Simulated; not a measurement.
# C2H3BSeZn: one molecule under many settings

Aim: run C2H3BSeZn under a spread of inputs, and see what each costs and gives.

Method: the settings change from run to run; program: unnamed code, Gaussian basis.

1 further run of the same task is left out (it didn't finish).

## Step 1: The geometry

An earlier PBE0-D4 in a triple-zeta def2 set relaxation fixed the geometry.

SMILES `C=[C]1[Zn][BH][Se]1`, 8 atoms, charge 0, spin multiplicity 1.

Atoms are counted from 1 here; the program's logs count them from 0.

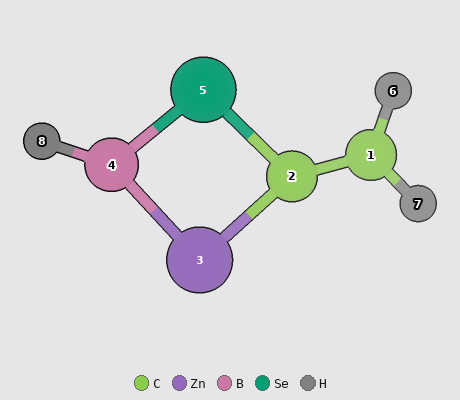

The structure; carbon green, zinc purple, boron pink, selenium teal, hydrogen grey; atoms are numbered from 1 in the order of the file.

## Step 2: B2GP-PLYP/aug-cc-pVDZ

Options: multiplicity 3, high accuracy.

Contents of in.yaml:

```yaml
crystal:
  periodic: [false, false, false]
  atoms:
    - {symbol: C, position_ang: [0.627801, 1.780251, 0.154911]}
    - {symbol: C, position_ang: [0.468677, 0.470663, 0.069234]}
    - {symbol: Zn, position_ang: [1.145791, -1.411283, 0.030859]}
    - {symbol: B, position_ang: [-0.787624, -2.150772, -0.189843]}
    - {symbol: Se, position_ang: [-1.341402, -0.327895, -0.143159]}
    - {symbol: H, position_ang: [-0.186293, 2.499383, 0.117613]}
    - {symbol: H, position_ang: [1.627491, 2.189415, 0.270464]}
    - {symbol: H, position_ang: [-1.554441, -3.049761, -0.310090]}
basis:
  gaussian: {orbitals: aug-cc-pVDZ}
magnetization: {spin_polarized: true, initial_magnetization: 2}
hamiltonian: {xc: {name: B2GP-PLYP}}
accuracy: high
```

Started as:

```
$ dft run in.yaml --threads 2 --pin off --events-out ev --progress --plain --max-ram 32768MiB --backend cpu
```

Log:

```text
Functional definition: B2GP-PLYP
  name "B2GP-PLYP"
  cite "Karton, Tarnopolsky, Lamère, Schatz & Martin, J. Phys. Chem. A 112, 12868 (2008) doi:10.1021/jp801805p"
  cite "Becke, Phys. Rev. A 38, 3098 (1988) doi:10.1103/PhysRevA.38.3098"
  cite "Lee, Yang & Parr, Phys. Rev. B 37, 785 (1988) doi:10.1103/PhysRevB.37.785"
  parameter a = 0.65
  parameter c = 0.36
  exchange = (1 - a)*b88_x + a*exact_x
  correlation = (1 - c)*lyp_c + c*(mp2_os + mp2_ss)
3787 factors; integrals over basis functions are off by at most 4.6e-9 eV
mean field evaluation 1: about -116510.2398 eV, gradient 4.4e1 eV
mean field evaluation 2: about -116510.2842 eV, gradient 4.4e1 eV
mean field evaluation 4: about -116519.0117 eV, gradient 1.6e1 eV
mean field evaluation 8: about -116523.0446 eV, gradient 1.6e0 eV
mean field evaluation 16: about -116523.1255 eV, gradient 9.3e-2 eV
mean field evaluation 32: about -116523.1266 eV, gradient 1.9e-4 eV
mean field evaluation 64: about -116523.2284 eV, gradient 2.9e-3 eV
mean field evaluation 96: about -116505.6872 eV, gradient 2.5e1 eV
mean field evaluation 128: about -116520.1831 eV, gradient 4.1e0 eV
mean field evaluation 160: about -116522.9593 eV, gradient 3.4e0 eV
mean field evaluation 192: about -116522.1238 eV, gradient 6.1e0 eV
mean field -116523.22839904 eV, -4282.1496613836 hartree, gradient 5.2e-8 eV, S^2 2.018251; 14 other end points of the search recorded, 0 dependent functions left out
17 core orbitals not correlated: weight in the atoms' cores, before any rotation towards them, 1.000 or more for the frozen orbitals, at most 0.000 for the correlated occupied ones
reference -116523.22842108 eV, -4282.1496621937 hartree; 26, 24 occupied and 148, 150 virtual orbitals, 3787 factors
second order -36.45164921 eV of doubles, -0.00000000 eV of singles
Total energy: -116536.35101480 eV, -4282.6319086179 hartree
```

It took 5.6 min on 2 threads of AMD EPYC 7R13, shared host; peak memory 2 GiB.

⟨S²⟩ 2.018.

## Step 3: PBE-QIDH/aug-cc-pVTZ

This run has charge +1, multiplicity 2, coordinates scaled by 1.05, density fitting with def2-universal-jkfit, the search for lower states set to light.

Contents of in.yaml:

```yaml
crystal:
  periodic: [false, false, false]
  atoms:
    - {symbol: C, position_ang: [0.659191, 1.869263, 0.162657]}
    - {symbol: C, position_ang: [0.492111, 0.494196, 0.072696]}
    - {symbol: Zn, position_ang: [1.203081, -1.481847, 0.032402]}
    - {symbol: B, position_ang: [-0.827006, -2.258311, -0.199335]}
    - {symbol: Se, position_ang: [-1.408472, -0.344290, -0.150317]}
    - {symbol: H, position_ang: [-0.195607, 2.624352, 0.123494]}
    - {symbol: H, position_ang: [1.708865, 2.298886, 0.283987]}
    - {symbol: H, position_ang: [-1.632163, -3.202249, -0.325594]}
basis:
  gaussian: {orbitals: aug-cc-pVTZ, fitting: {mean_field: def2-universal-jkfit}}
total_charge: 1
magnetization: {spin_polarized: true, initial_magnetization: 1}
hamiltonian: {xc: {name: PBE-QIDH}}
scf: {lower_state_search: light}
```

Started as:

```
$ dft run in.yaml --threads 2 --pin off --events-out ev --progress --plain --max-ram 32768MiB --backend cuda --devices 0, --max-vram 18GiB
```

Log, cut to the lines that bear on the results:

```text
Functional definition: PBE-QIDH
  name "PBE-QIDH"
  cite "Brémond, Sancho-García, Pérez-Jiménez & Adamo, J. Chem. Phys. 141, 031101 (2014) doi:10.1063/1.4890314"
  cite "Perdew, Burke & Ernzerhof, Phys. Rev. Lett. 77, 3865 (1996) doi:10.1103/PhysRevLett.77.3865"
[...]
809 factors; integrals over basis functions are off by at most 1.0e0 eV
[...]
mean field -116514.97864476 eV, -4281.8464885057 hartree, gradient 1.3e-6 eV, S^2 0.819552; 14 other end points of the search recorded, 0 dependent functions left out
17 core orbitals not correlated: weight in the atoms' cores, before any rotation towards them, 1.000 or more for the frozen orbitals, at most 0.000 for the correlated occupied ones
reference -116514.97866103 eV, -4281.8464891037 hartree; 25, 24 occupied and 317, 318 virtual orbitals, 809 factors
second order -46.26272144 eV of doubles, -0.00000000 eV of singles
Total energy: -116530.39956817 eV, -4282.4131969887 hartree
```

It took 26 s on 1 × H100 (card shared with other runs) with 2 threads of AMD EPYC 7R13, shared host; peak host memory 1.3 GiB.

⟨S²⟩ 0.820.

## Step 4: r2SCANh/aug-pcseg-2

Set apart from the defaults: charge -1, multiplicity 2, atoms shaken by 0.15 Å, D3(BJ) dispersion, high accuracy.

Contents of in.yaml:

```yaml
crystal:
  periodic: [false, false, false]
  atoms:
    - {symbol: C, position_ang: [0.510163, 1.705051, 0.121803]}
    - {symbol: C, position_ang: [0.774383, 0.727081, 0.088655]}
    - {symbol: Zn, position_ang: [1.345163, -1.155755, 0.094119]}
    - {symbol: B, position_ang: [-0.978668, -2.026341, -0.170816]}
    - {symbol: Se, position_ang: [-1.471204, -0.457104, -0.041735]}
    - {symbol: H, position_ang: [-0.272692, 2.387106, 0.061830]}
    - {symbol: H, position_ang: [2.249309, 2.355971, 0.105556]}
    - {symbol: H, position_ang: [-1.571537, -3.057724, -0.330243]}
basis:
  gaussian: {orbitals: aug-pcseg-2}
total_charge: -1
magnetization: {spin_polarized: true, initial_magnetization: 1}
hamiltonian: {xc: {name: r2SCANh}, dispersion: d3bj}
accuracy: high
output: {forces: true}
```

Same command.

Log, cut to the lines that bear on the results:

```text
Warning: the engine holds no damping parameters fitted to this dispersion correction and functional, so the run takes those fitted to r2scanh beside the three-body term, which d3bj leaves out (hamiltonian.dispersion, under Limitations)
Functional definition: r2SCANh
  name "r2SCANh"
  cite "Bursch, Neugebauer, Ehlert & Grimme, J. Chem. Phys. 156, 134105 (2022) doi:10.1063/5.0086040"
  cite "Furness, Kaplan, Ning, Perdew & Sun, J. Phys. Chem. Lett. 11, 8208 (2020) doi:10.1021/acs.jpclett.0c02405"
  cite "Furness, Kaplan, Ning, Perdew & Sun, J. Phys. Chem. Lett. 11, 9248 (2020) doi:10.1021/acs.jpclett.0c03077"
  parent r2scan
[...]
5266 factors; integrals over basis functions are off by at most 4.8e-9 eV
[...]
mean field -116560.06741275 eV, -4283.5034701670 hartree, gradient 3.7e-8 eV, S^2 0.784323; 4 other end points of the search recorded, 0 dependent functions left out
[...]
reference -116560.06744856 eV, -4283.5034714832 hartree; 43, 42 occupied and 304, 305 virtual orbitals, 5266 factors
Total energy: -116560.14205908 eV, -4283.5062133694 hartree
Atom 0 at     0.510163     1.705051     0.121803 Å, force    -9.590330    35.917836     0.933342 eV/Å
Atom 1 at     0.774383     0.727081     0.088655 Å, force    10.866924   -36.011495    -0.884254 eV/Å
Atom 2 at     1.345163    -1.155755     0.094119 Å, force    -0.808671    -0.910699    -0.185637 eV/Å
Atom 3 at    -0.978668    -2.026341    -0.170816 Å, force     1.826637    -6.025648    -0.457507 eV/Å
Atom 4 at    -1.471204    -0.457104    -0.041735 Å, force    -2.842666     5.271502     0.410545 eV/Å
Atom 5 at    -0.272692     2.387106     0.061830 Å, force    -0.062594     1.453103     0.116067 eV/Å
Atom 6 at     2.249309     2.355971     0.105556 Å, force    -0.008570     0.403291     0.017979 eV/Å
Atom 7 at    -1.571537    -3.057724    -0.330243 Å, force     0.619271    -0.097892     0.049464 eV/Å
Dipole moment:    -0.701191    -0.051652     0.000755 e Å
```

It took 29 s on 1 × H100 (card shared with other runs) with 2 threads of AMD EPYC 7R13, shared host; peak host memory 1.7 GiB.

Largest force 37.626 eV/Å, ⟨S²⟩ 0.784.

## Step 5: HSE06/cc-pVDZ

Options: charge +1, multiplicity 2, restricted open-shell orbitals, atoms shaken by 0.03 Å, the search for lower states set to off.

Contents of in.yaml:

```yaml
crystal:
  periodic: [false, false, false]
  atoms:
    - {symbol: C, position_ang: [0.639145, 1.759912, 0.139284]}
    - {symbol: C, position_ang: [0.424328, 0.430619, 0.098852]}
    - {symbol: Zn, position_ang: [1.169533, -1.391220, 0.064969]}
    - {symbol: B, position_ang: [-0.757357, -2.198963, -0.212839]}
    - {symbol: Se, position_ang: [-1.336672, -0.343688, -0.085089]}
    - {symbol: H, position_ang: [-0.141569, 2.495094, 0.116206]}
    - {symbol: H, position_ang: [1.622001, 2.186638, 0.193231]}
    - {symbol: H, position_ang: [-1.512803, -3.032610, -0.296711]}
basis:
  gaussian: {orbitals: cc-pVDZ}
total_charge: 1
magnetization: {spin_polarized: false, initial_magnetization: 1}
hamiltonian: {xc: {name: HSE06}}
scf: {lower_state_search: off}
output: {forces: true}
```

Started as:

```
$ dft run in.yaml --threads 2 --pin off --events-out ev --progress --plain --max-ram 32768MiB --backend cpu
```

Log, cut to the lines that bear on the results:

```text
Functional definition: HSE06
  name "HSE06"
  cite "Heyd, Scuseria & Ernzerhof, J. Chem. Phys. 118, 8207 (2003) doi:10.1063/1.1564060"
  cite "Krukau, Vydrov, Izmaylov & Scuseria, J. Chem. Phys. 125, 224106 (2006) doi:10.1063/1.2404663"
  cite "Heyd & Scuseria, J. Chem. Phys. 120, 7274 (2004) doi:10.1063/1.1668634"
  cite "Ernzerhof & Perdew, J. Chem. Phys. 109, 3313 (1998) doi:10.1063/1.476928"
  cite "Perdew, Burke & Ernzerhof, Phys. Rev. Lett. 77, 3865 (1996) doi:10.1103/PhysRevLett.77.3865"
  parent pbe
[...]
  # The whole range is PBE's own exchange, as in plane waves. The composition of these papers is wPBEh.
[...]
1331 factors; integrals over basis functions are off by at most 1.1e-3 eV
84 factors; integrals over basis functions are off by at most 8.6e-6 eV
[...]
Total energy: -116540.21395725 eV, -4282.7738691346 hartree
Atom 0 at     0.639145     1.759912     0.139284 Å, force    -0.057105    -0.879763     0.204369 eV/Å
Atom 1 at     0.424328     0.430619     0.098852 Å, force    -0.042582     0.157576     0.122269 eV/Å
Atom 2 at     1.169533    -1.391220     0.064969 Å, force     1.104588     0.024443    -0.283080 eV/Å
Atom 3 at    -0.757357    -2.198963    -0.212839 Å, force     0.206256     2.045264     0.185796 eV/Å
Atom 4 at    -1.336672    -0.343688    -0.085089 Å, force    -0.236467    -0.051094    -0.050209 eV/Å
Atom 5 at    -0.141569     2.495094     0.116206 Å, force    -0.864234     0.465698    -0.458203 eV/Å
Atom 6 at     1.622001     2.186638     0.193231 Å, force     0.892571     0.050102     0.314193 eV/Å
Atom 7 at    -1.512803    -3.032610    -0.296711 Å, force    -1.003028    -1.812227    -0.035136 eV/Å
Dipole moment:     0.488879    -0.084046     0.072306 e Å
Checks for a lower state left out: stability, starts, cluster_reference, orbital_swaps, neighbouring_geometries, increment
```

It took 15 s on 2 threads of AMD EPYC 7R13, shared host.

Largest force 2.072 eV/Å.

(Part 1 of 2 ends here.)
